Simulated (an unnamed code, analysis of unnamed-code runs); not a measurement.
## The substitutional impurity O_C in SiC (F-43m) at charge +1

How does the lattice of SiC (F-43m) respond to O_C at charge +1, and which states lie at the filling edge? The model is a cell of 54 host atoms with 1 C taken out and 1 O put in.

Program: the unnamed code. Level of theory: plane-wave PAW DFT, PBE; relaxation and single points of a defect supercell at fixed charge in a uniform background. Results are calculated unless marked as measured.

## 1. Set-up

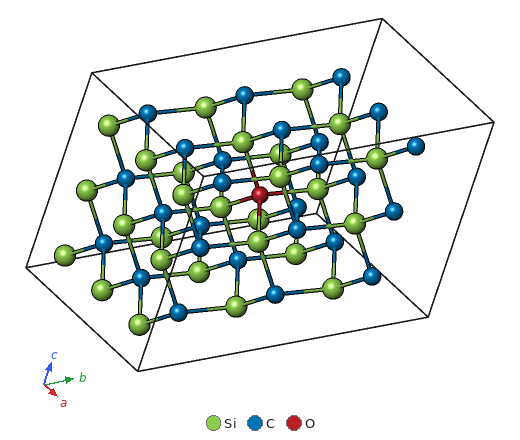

The cell as given, slightly off an axis (silicon green, carbon blue, oxygen red).

The cell holds 54 atoms: 27 Si, 26 C and 1 O. Its edges and angles: a = 9.290 Å, b = 9.290 Å, c = 9.290 Å, α = 60.0°, β = 60.0°, γ = 60.0°. It derives from SiC (space group F-43m). Nearest the centre at fractional (0.417, 0.417, 0.417): O28 at 0.00 Å, Si27 at 1.90 Å, Si29 at 1.90 Å, Si33 at 1.90 Å, Si45 at 1.90 Å, C16 at 3.10 Å, C24 at 3.10 Å, C12 at 3.10 Å. The cell carries charge +1.

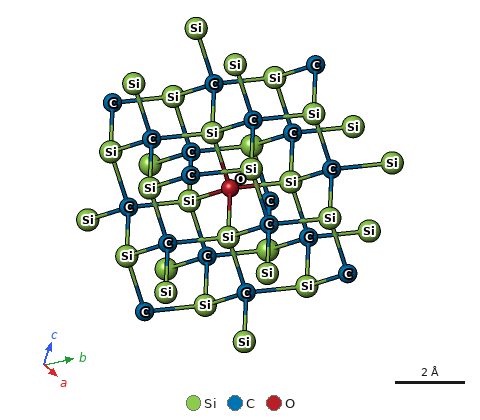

The atoms within 5 Å of the centre.

Screening for the image-charge correction: ε∞ = 7.06, ε0 = 10.43, computed on the host (DFPT, PBEsol, on the r2SCAN cell), and a cell off the functional's own equilibrium shifts the ionic part.

The cell's shortest repeat is 9.3 Å.

The total moment is held at 1 μB.

## 2. Geometry, PBE

Each atom starts 0.05 Å or so off its site in a random direction: a symmetric start keeps its symmetry, and would miss off-centre moves and Jahn–Teller distortions. Forces are taken at the zone centre alone. The cell holds 1 electron fewer than the neutral one, with a uniform background that keeps it neutral on the whole. The electron count is odd, so at least one spin is unpaired; this run locks the moment at 1 μB.

qp1_M1.relax_smeared/input.yaml

```yaml
crystal:
  lattice:
    - [0.0, 6.56908479, 6.56908479]
    - [6.56908479, 0.0, 6.56908479]
    - [6.56908479, 6.56908479, 0.0]
  atoms:
    - { symbol: Si, position: [0.0, 0.0, 0.0] }
    - { symbol: C, position: [0.08333333, 0.08333333, 0.08333333] }
    - { symbol: Si, position: [0.0, 0.0, 0.33333333] }
    - { symbol: C, position: [0.08333333, 0.08333333, 0.41666667] }
    - { symbol: Si, position: [0.0, 0.0, 0.66666667] }
    - { symbol: C, position: [0.08333333, 0.08333333, 0.75] }
    - { symbol: Si, position: [0.0, 0.33333333, 0.0] }
    - { symbol: C, position: [0.08333333, 0.41666667, 0.08333333] }
    - { symbol: Si, position: [0.0, 0.33333333, 0.33333333] }
    - { symbol: C, position: [0.08333333, 0.41666667, 0.41666667] }
    - { symbol: Si, position: [0.0, 0.33333333, 0.66666667] }
    - { symbol: C, position: [0.08333333, 0.41666667, 0.75] }
    - { symbol: Si, position: [0.0, 0.66666667, 0.0] }
    - { symbol: C, position: [0.08333333, 0.75, 0.08333333] }
    - { symbol: Si, position: [0.0, 0.66666667, 0.33333333] }
    - { symbol: C, position: [0.08333333, 0.75, 0.41666667] }
    - { symbol: Si, position: [0.0, 0.66666667, 0.66666667] }
    - { symbol: C, position: [0.08333333, 0.75, 0.75] }
    - { symbol: Si, position: [0.33333333, 0.0, 0.0] }
    - { symbol: C, position: [0.41666667, 0.08333333, 0.08333333] }
    - { symbol: Si, position: [0.33333333, 0.0, 0.33333333] }
    - { symbol: C, position: [0.41666667, 0.08333333, 0.41666667] }
    - { symbol: Si, position: [0.33333333, 0.0, 0.66666667] }
    - { symbol: C, position: [0.41666667, 0.08333333, 0.75] }
    - { symbol: Si, position: [0.33333333, 0.33333333, 0.0] }
    - { symbol: C, position: [0.41666667, 0.41666667, 0.08333333] }
    - { symbol: Si, position: [0.33333333, 0.33333333, 0.33333333] }
    - { symbol: O, position: [0.41666667, 0.41666667, 0.41666667] }
    - { symbol: Si, position: [0.33333333, 0.33333333, 0.66666667] }
    - { symbol: C, position: [0.41666667, 0.41666667, 0.75] }
    - { symbol: Si, position: [0.33333333, 0.66666667, 0.0] }
    - { symbol: C, position: [0.41666667, 0.75, 0.08333333] }
    - { symbol: Si, position: [0.33333333, 0.66666667, 0.33333333] }
    - { symbol: C, position: [0.41666667, 0.75, 0.41666667] }
    - { symbol: Si, position: [0.33333333, 0.66666667, 0.66666667] }
    - { symbol: C, position: [0.41666667, 0.75, 0.75] }
    - { symbol: Si, position: [0.66666667, 0.0, 0.0] }
    - { symbol: C, position: [0.75, 0.08333333, 0.08333333] }
    - { symbol: Si, position: [0.66666667, 0.0, 0.33333333] }
    - { symbol: C, position: [0.75, 0.08333333, 0.41666667] }
    - { symbol: Si, position: [0.66666667, 0.0, 0.66666667] }
    - { symbol: C, position: [0.75, 0.08333333, 0.75] }
    - { symbol: Si, position: [0.66666667, 0.33333333, 0.0] }
    - { symbol: C, position: [0.75, 0.41666667, 0.08333333] }
    - { symbol: Si, position: [0.66666667, 0.33333333, 0.33333333] }
    - { symbol: C, position: [0.75, 0.41666667, 0.41666667] }
    - { symbol: Si, position: [0.66666667, 0.33333333, 0.66666667] }
    - { symbol: C, position: [0.75, 0.41666667, 0.75] }
    - { symbol: Si, position: [0.66666667, 0.66666667, 0.0] }
    - { symbol: C, position: [0.75, 0.75, 0.08333333] }
    - { symbol: Si, position: [0.66666667, 0.66666667, 0.33333333] }
    - { symbol: C, position: [0.75, 0.75, 0.41666667] }
    - { symbol: Si, position: [0.66666667, 0.66666667, 0.66666667] }
    - { symbol: C, position: [0.75, 0.75, 0.75] }
  host:
    repeats: [3, 3, 3]
    atoms:
      - { symbol: Si, position: [0.0, 0.0, 0.0] }
      - { symbol: C, position: [0.25, 0.25, 0.25] }
total_charge: 1
basis:
  ecutwfc: 420
  xc_grid: 2
hamiltonian:
  xc: pbe
  pseudopotentials: { kind: paw, paw: { folder: soft_1 } }
kpoints:
  mp_grid: { grid: [1, 1, 1] }
magnetization:
  spin_polarized: true
  initial_magnetization: 1
  spin_locking: { lock_magnetization: hard }
scf:
  occupations: { method: fermi_dirac, width: 0.01 }
  max_iter: 60
output:
  forces: true
  charged_corrections:
    epsilon: 7.06
    static_epsilon: 10.43
    defect_position: [0.416667, 0.416667, 0.416667]
relax:
  f_tol: 0.01
  max_steps: 80
  random_displacement: { amplitude: 0.05, seed: 6036 }
checkpoint:
  write: "../qp1_M1.relax_smeared.run"
  compress: false
  write_wavefunctions: true
  write_every: 100000
```

Started as:

```bash
> dft run input.yaml --threads 4 --pin off --max-ram 7536MiB --backend cpu --events-out ev --progress --plain --runs-dir out
```

Numbers of over 12 decimals in the logs are rounded to 6 here.

Output:

```text
[... repeated set-up lines and file paths are left out, and long positions are rounded to six places ...]
Engine: dft, aarch64-unknown-linux-gnu
Pseudopotentials: kind: paw
Pseudopotential: Si, paw, valence charge 4, recommended cutoff 420 eV (normal), soft_1/Si.paw
Pseudopotential: C, paw, valence charge 4, recommended cutoff 420 eV (normal), soft_1/C.paw
Pseudopotential: O, paw, valence charge 6, recommended cutoff 420 eV (normal), soft_1/O.paw
Functional definition: PBE
  parameter kappa = 0.804
  parameter beta = 0.066725
  exchange = pbe_x(kappa = kappa, mu = beta*pi^2/3)
  correlation = pbe_c(beta = beta)
Crystal: 54 atoms, lattice volume = 566.950 Å³
Basis set: ecut = 420 eV, 11017 PW (Γ), exchange–correlation on 128×128×128 points (8 copies of the dense FFT grid, shifted against one another)
Bands: 163, of which v1, the nominal top of the filled ones, is band 109 counted from 1 (108 counted from 0)
Symmetry: 1 space group operations
k-points: 1
Non-local potential: Si, projectors of the file, l = 0: 2, l = 1: 2, l = 2: 1
Non-local potential: C, projectors of the file, l = 0: 2, l = 1: 2, l = 2: 1
Non-local potential: O, projectors of the file, l = 0: 2, l = 1: 2, l = 2: 1
PAW form: soft (Blöchl's): semilocal exchange-correlation on the pseudo side does not see the compensation charge
PAW one-centre angular grid: Si, 110 points (default); XC on 64 Gauss nodes
PAW one-centre angular grid: C, 110 points (default); XC on 64 Gauss nodes
PAW one-centre angular grid: O, 110 points (default); XC on 64 Gauss nodes
Initial density: superposition of atomic densities (chi_scale 0.1, normalization cell, long waves kept (reshape's long-wave potential 0.47 eV rms))
Starting moments: Σ|m| = 1 μB on 54 of 54 sites
Initial wavefunctions: pseudopotential atomic-orbital guess
Functional: x = pbe(κ = 0.804, μ = 0.219515), c = pbe(β = 0.066725)
SCF iter   1: F=—  HF=-24329.259098 eV  |F-HF|=—  |Δ(HF+E_count)|=         —  Δρ=8.21e-2 (↑8.09e-2 ↓8.21e-2)  dr2=2.18e2  dr2_m=1.34e-2  M=1.000 μB ∫|m|=1.001 μB  β_m=0.30  ethr=3.10e-3  ⟨swp⟩=6.0  Hψ=1490  notcnv=0  defer=52
preconditioner: auto → Resta (q_TF=auto, 2.325 Å⁻¹)  ε∞=4.3  [insulator: Δε(μ)=0.087 eV  Ē_g=12.591 eV  σ=0.010 eV  W_gap=0.97  n_scr=112 (ndim 8)  ℏωp=23.0 eV  f_vac=0.000  D(μ)=2.56/eV (n_scr^D=8)  ε∞_Penn≈4.3]
spin=Collinear: Resta preconditioning applied to the charge; magnetization (m = ρ↑ − ρ↓) channel mixes plain (no charge-response kernel on spin).
SCF iter   2: F=—  HF=-24282.778650 eV  |F-HF|=—  |Δ(HF+E_count)|=    4.65e1  Δρ=4.52e-2 (↑4.39e-2 ↓4.52e-2)  dr2=6.50e1  dr2_m=1.53e-2  M=1.000 μB ∫|m|=1.011 μB  β_m=0.47  ethr=3.10e-3  ⟨swp⟩=3.0  Hψ=710  notcnv=0  defer=94
SCF iter   3: F=—  HF=-24264.063000 eV  |F-HF|=—  |Δ(HF+E_count)|=    1.87e1  Δρ=1.39e-2 (↑1.34e-2 ↓1.39e-2)  dr2=3.71e0  dr2_m=4.59e-3  M=1.000 μB ∫|m|=1.079 μB  β_m=0.55  ethr=3.10e-3  ⟨swp⟩=4.0  Hψ=630  notcnv=0  defer=97
SCF iter   4: F=—  HF=-24263.554151 eV  |F-HF|=—  |Δ(HF+E_count)|=   5.09e-1  Δρ=6.63e-3 (↑6.63e-3 ↓6.37e-3)  dr2=6.45e-1  dr2_m=1.64e-3  M=1.000 μB ∫|m|=1.112 μB  β_m=0.62  ethr=1.71e-3  ⟨swp⟩=3.0  Hψ=693  notcnv=0  defer=98
SCF iter   5: F=—  HF=-24263.521394 eV  |F-HF|=—  |Δ(HF+E_count)|=   3.28e-2  Δρ=1.03e-3 (↑1.03e-3 ↓1.01e-3)  dr2=1.92e-2  dr2_m=1.11e-4  M=1.000 μB ∫|m|=1.124 μB  β_m=0.72  ethr=2.97e-4  ⟨swp⟩=2.5  Hψ=458  notcnv=0  defer=98
SCF iter   6: F=—  HF=-24263.533396 eV  |F-HF|=—  |Δ(HF+E_count)|=   1.20e-2  Δρ=3.56e-4 (↑3.56e-4 ↓3.41e-4)  dr2=1.79e-3  dr2_m=1.19e-5  M=1.000 μB ∫|m|=1.130 μB  β_m=0.85  ethr=8.87e-6  ⟨swp⟩=3.0  Hψ=467  notcnv=0  defer=98
SCF iter   7: F=—  HF=-24263.535858 eV  |F-HF|=—  |Δ(HF+E_count)|=   2.46e-3  Δρ=8.88e-5 (↑8.67e-5 ↓8.88e-5)  dr2=1.61e-4  dr2_m=1.09e-6  M=1.000 μB ∫|m|=1.132 μB  β_m=0.82  ethr=8.24e-7  ⟨swp⟩=2.0  Hψ=552  notcnv=0  defer=98
SCF iter   8: F=—  HF=-24263.535881 eV  |F-HF|=—  |Δ(HF+E_count)|=   2.33e-5  Δρ=2.71e-5 (↑2.71e-5 ↓2.22e-5)  dr2=1.18e-5  dr2_m=2.47e-7  M=1.000 μB ∫|m|=1.133 μB  β_m=0.85  ethr=7.42e-8  ⟨swp⟩=2.0  Hψ=443  notcnv=0  defer=98
SCF iter   9: F=—  HF=-24263.535884 eV  |F-HF|=—  |Δ(HF+E_count)|=   3.04e-6  Δρ=5.27e-6 (↑5.27e-6 ↓4.16e-6)  dr2=4.36e-7  dr2_m=1.88e-8  M=1.000 μB ∫|m|=1.132 μB  β_m=0.91  ethr=1.15e-9  ⟨swp⟩=4.0  Hψ=931  notcnv=0
SCF iter  10: F=-24263.535885 eV  HF=-24263.535885 eV  |F-HF|=1.64e-8  |Δ(HF+E_count)|=   2.32e-7  Δρ=1.45e-6 (↑1.45e-6 ↓1.29e-6)  dr2=4.28e-8  dr2_m=9.37e-10  M=1.000 μB ∫|m|=1.132 μB  ethr=2.01e-10  ⟨swp⟩=3.0  Hψ=749  notcnv=0
SCF 1 converged in 10 iterations: F = -24263.535885 eV  dr2 = 4.28e-8
  greatest PAW one-centre occupation: 0.906 electrons in one spin orbital (limit 2), on the O atom at site 27 (counted from 0), in its partial waves of l = 0
relax step   1: F+E_penalty+E_count = -24263.53588453 eV  Δ(F+E_penalty+E_count) = +0.000e0 eV  max|allowed force component| = 3.511e0 eV/Å  Δτ_max = 0.0000 Å  (10 SCF iters, dr2 threshold 2.50e-6 eV, accepted)
[... the SCF cycles and remarks between the steps are left out from here to the last step ...]
relax step   2: F+E_penalty+E_count = -24265.67188146 eV  Δ(F+E_penalty+E_count) = -2.136e0 eV  max|allowed force component| = 1.645e0 eV/Å  Δτ_max = 0.1025 Å  (7 SCF iters, dr2 threshold 1.00e-4 eV, accepted)
relax step   3: F+E_penalty+E_count = -24266.41576441 eV  Δ(F+E_penalty+E_count) = -7.439e-1 eV  max|allowed force component| = 9.967e-2 eV/Å  Δτ_max = 0.0729 Å  (6 SCF iters, dr2 threshold 1.00e-4 eV, accepted)
relax step   4: F+E_penalty+E_count = -24266.41862644 eV  Δ(F+E_penalty+E_count) = -2.862e-3 eV  max|allowed force component| = 5.965e-3 eV/Å  Δτ_max = 0.0430 Å  (7 SCF iters, dr2 threshold 6.21e-7 eV, accepted)
iter 1 solved again at ethr=3.53e-12 eV; its pass at ethr=3.10e-3 eV (dr2=7.66e-9 eV) is discarded
SCF iter   1: F=—  HF=-24266.418626 eV  |F-HF|=—  |Δ(HF+E_count)|=         —  Δρ=5.79e-7 (↑5.79e-7 ↓5.62e-7)  dr2=7.52e-9  dr2_m=9.73e-11  M=1.000 μB ∫|m|=1.185 μB  β_m=0.30  ethr=3.53e-12  ⟨swp⟩=1.0  Hψ=910  notcnv=0  defer=98
SCF iter   2: F=-24266.418626 eV  HF=-24266.418626 eV  |F-HF|=8.55e-10  |Δ(HF+E_count)|=  3.49e-10  Δρ=3.90e-7 (↑3.90e-7 ↓3.75e-7)  dr2=3.21e-9  dr2_m=6.05e-11  M=1.000 μB ∫|m|=1.185 μB  ethr=3.47e-12  ⟨swp⟩=2.5  Hψ=552  notcnv=0
SCF 5 converged in 2 iterations: F = -24266.418626 eV  dr2 = 3.21e-9
relax step   5: F+E_penalty+E_count = -24266.41862644 eV  Δ(F+E_penalty+E_count) = -1.961e-9 eV  max|allowed force component| = 5.954e-3 eV/Å  Δτ_max = 0.0000 Å  (2 SCF iters, accepted)
NSCF: frozen V_eff on 1 k-points
the band table was solved once a step of the walk had ended and its energy, with any forces and stress, was formed, with the checks that follow a solve (1656 applications of the Hamiltonian). They found nothing against the state; [...]
SCF converged after 2 iterations
Magnetization: 1.0000 μB (109.0000 up, 108.0000 down)
Absolute magnetization: 1.1872 μB (∫|ρ↑−ρ↓|, with the PAW one-centre terms)
Spin contamination: 0.0019 ħ² per cell (⟨S²⟩ above its minimum at these occupations)
Per-site moments (μB) at R_I (Å): [(0.00131508, 0.781552), (0.000852684, 0.780157), (0.00780789, 0.780157), [... 51 left out ...]
Free energy (F): -24266.418626 eV
Harris-Foulkes:  -24266.418626 eV  (|F-HF|=8.55e-10)
Internal energy: -24266.418626 eV  (E = F + TS)
E sigma→0 (E₀):  -24266.418626 eV
Fermi energy:    10.800787 (↑ 11.261117, ↓ 10.164959) eV
--- Per-component energies (eV) ---
  E_band       = 753.424065
  E_kinetic    = 3689.879897
  E_local      = -2936.020949  (includes V_loc(G=0)·N_el)
  E_nonlocal   = 1226.153299
  E_hartree    = 1005.119195
  E_xc         = -2859.308363
  E_vxc        = -2945.045681  (∫ρ·V_xc dr)
  E_paw        = -16579.012367  (= ΣΔE_a)
  E_vpaw       = -291.783183  (= ΣTr[D̂ρ^β])
  E_aug_tail   = 0.002110  (compensation charges beyond the density's cutoff)
  E_ewald      = -7813.231448
  E_smearing   = -0.000000  (= −TS)
  E_closure    = 0.000000  (closes the sum)
  E_deformation_potential = 17.755666  (in the stress; not in F)
  Σ components = -24266.418626   (vs F -24266.418626, Δ=0.00e0)
--- Forces (eV/Å), atoms counted from 1 ---
  atom   1  Si    -0.00073513     0.00158690     0.00197278
  atom   2  C      0.00098632    -0.00041208     0.00098754
  [... 9 atoms left out ...]
  atom  12  C     -0.00004359     0.00159744     0.00107333
  [... 3 atoms left out ...]
  atom  16  C     -0.00094222    -0.00156335     0.00192955
  [... 7 atoms left out ...]
  atom  24  C     -0.00071654     0.00024679    -0.00037632
  [... 2 atoms left out ...]
  atom  27  Si    -0.00237833    -0.00179495    -0.00440920
  atom  28  O     -0.00436994    -0.00595498    -0.00212542
  atom  29  Si     0.00499814     0.00257840    -0.00262765
  atom  30  C      0.00044026     0.00101456    -0.00024354
  [... 1 atom left out ...]
  atom  32  C      0.00067915     0.00164734    -0.00032156
  atom  33  Si     0.00541033    -0.00217676     0.00388398
  [... 11 atoms left out ...]
  atom  45  Si    -0.00209605     0.00446960     0.00373579
  [... 9 atoms left out ...]
  max |Σ_I F_I| component: 2.70e-5 eV/Å
--- Charged-cell corrections in eV (Makov–Payne, q = +1.000 e, ε = 10.430) ---
  F (periodic)     = -24266.418626  (uncorrected; the corrections below are reported, never added to it)
  E_corr1          = +0.240896  (monopole, q²α_M/2εL)
  F Makov-Payne    = -24266.177731  (F + E_corr1; no measured alignment; for a localised charge, not one spread in a band: unchecked)
  no potential alignment in this run, which stands beside a crystal: run the host's input off dft write-host-input, and read the two finished runs by dft place-levels (neither reads a slab, a wire or a sheet, whose cell leaves a vacuum)
--- Band table (eV) ---
  k-point 0 ↑: bands = ["-10.7875", "-5.7934", "-3.9552", "-3.9527", [... 155 left out ...] "17.0190", "17.2911", "17.2927", "17.3003"]
  k-point 0 ↓: bands = ["-10.6724", "-5.7746", "-3.9232", "-3.9214", [... 155 left out ...] "17.1069", "17.4227", "17.4243", "17.4317"]
--- Relaxed structure (5 steps of the walk, 5 accepted, 0 SCFs on fresh bases) ---
  F+E_penalty+E_count = -24266.41862644 eV   max|allowed force component| = 5.954e-3 eV/Å
  atoms:
    - { symbol: Si, position: [-0.000885, 0.000384, -9.254556276086593e-5] }
    - { symbol: C, position: [0.082530, 0.083771, 0.083324] }
    [... 9 atoms left out ...]
    - { symbol: C, position: [0.083354, 0.417427, 0.749179] }
    [... 3 atoms left out ...]
    - { symbol: C, position: [0.083363, 0.749596, 0.416997] }
    [... 7 atoms left out ...]
    - { symbol: C, position: [0.416190, 0.084595, 0.749176] }
    [... 2 atoms left out ...]
    - { symbol: Si, position: [0.327170, 0.328373, 0.327976] }
    - { symbol: O, position: [0.416527, 0.417535, 0.417532] }
    - { symbol: Si, position: [0.327587, 0.328795, 0.682426] }
    - { symbol: C, position: [0.416214, 0.417465, 0.749273] }
    [... 1 atom left out ...]
    - { symbol: C, position: [0.416186, 0.749620, 0.084137] }
    - { symbol: Si, position: [0.327544, 0.682996, 0.328327] }
    [... 11 atoms left out ...]
    - { symbol: Si, position: [0.681734, 0.328736, 0.328374] }
    [... 9 atoms left out ...]
```

It took 24 s on 4 threads of Arm Neoverse V1, shared host; peak memory 0.89 GiB; 92 s of CPU time.

The steps of the relaxation:

| step | energy less that of the first step (eV) | largest force component (eV/Å) |
| --- | --- | --- |
| 1 | 0.0000 | 3.5109 |
| 2 | -2.1360 | 1.6450 |
| 3 | -2.8799 | 0.0997 |
| 4 | -2.8827 | 0.0060 |
| 5 | -2.8827 | 0.0060 |

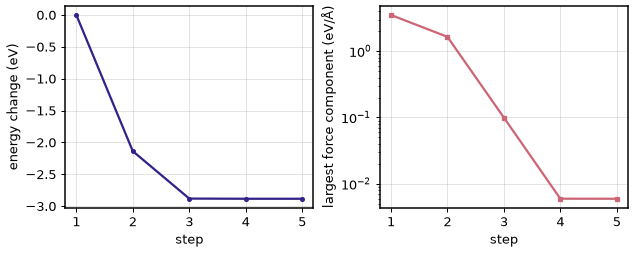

Energy and largest force along the relaxation.

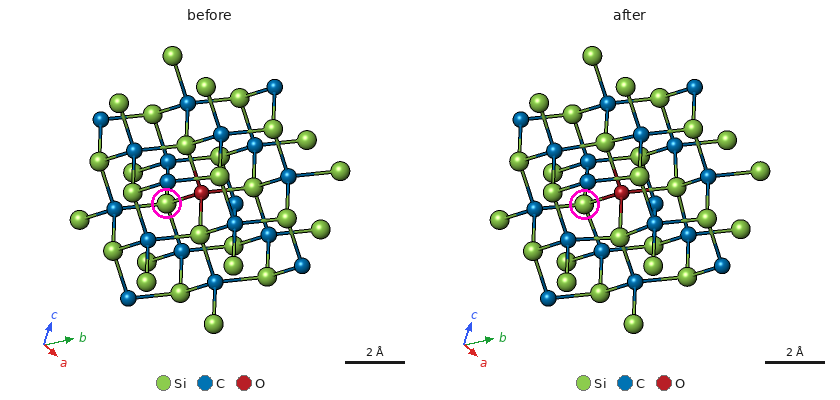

Before and after: the atoms that start within 5 Å of the centre. Si27, which moves most, is ringed if it is among them.

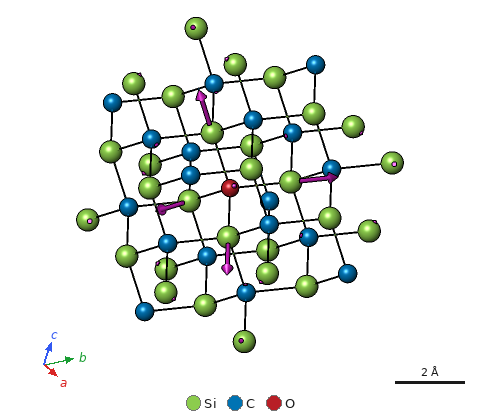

Displacements in the relaxation from the typed sites near the centre, exaggerated, the mean shift taken out; the longest in the cell stands for 0.13 Å.

The atoms that moved most (Å, from the sites as typed, ahead of the random displacement, the mean shift of all atoms taken out):

| atom | dx | dy | dz | length |
| --- | --- | --- | --- | --- |
| Si27 | -0.073 | -0.073 | -0.073 | 0.126 |
| Si33 | 0.069 | -0.068 | 0.069 | 0.119 |
| Si45 | -0.068 | 0.069 | 0.069 | 0.119 |
| Si29 | 0.069 | 0.069 | -0.067 | 0.118 |
| O28 | 0.006 | 0.008 | 0.005 | 0.011 |
| Si21 | -0.001 | -0.011 | 0.000 | 0.011 |
| Si9 | -0.011 | 0.000 | 0.000 | 0.011 |
| Si25 | 0.000 | -0.001 | -0.011 | 0.011 |

The largest force component ends at 0.0060 eV/Å, within the tolerance of 0.01 eV/Å. The energy fell by 2.88 eV, counted from the randomly displaced start.

Neighbours of O28 at the end:

| atom | distance (Å) |
| --- | --- |
| Si29 | 2.009 |
| Si45 | 2.012 |
| Si33 | 2.014 |
| Si27 | 2.033 |
| C30 | 3.080 |
| C46 | 3.081 |
| C34 | 3.082 |
| C24 | 3.087 |
| C12 | 3.088 |
| C40 | 3.089 |
| C44 | 3.090 |
| C16 | 3.090 |
| C32 | 3.091 |
| C22 | 3.099 |
| C10 | 3.100 |
| C26 | 3.101 |

[end of part 1 of 2]

[Logs are printed without paths, hosts, clocks, repeated set-up lines and the standing remarks that a program may print on its own settings, such as how far it seeks lower states.]

[Hosts, paths, dates, database ids (printed as entryN), source tags and the programs' standing remarks are cut or masked in the printed files.]

[A defect's name tells the site on which it was built; relaxed atoms can leave that site.]

[For some hosts the program warned that the k-mesh of the response run may be too coarse for force constants and the static dielectric constant; such warnings are not shown here.]
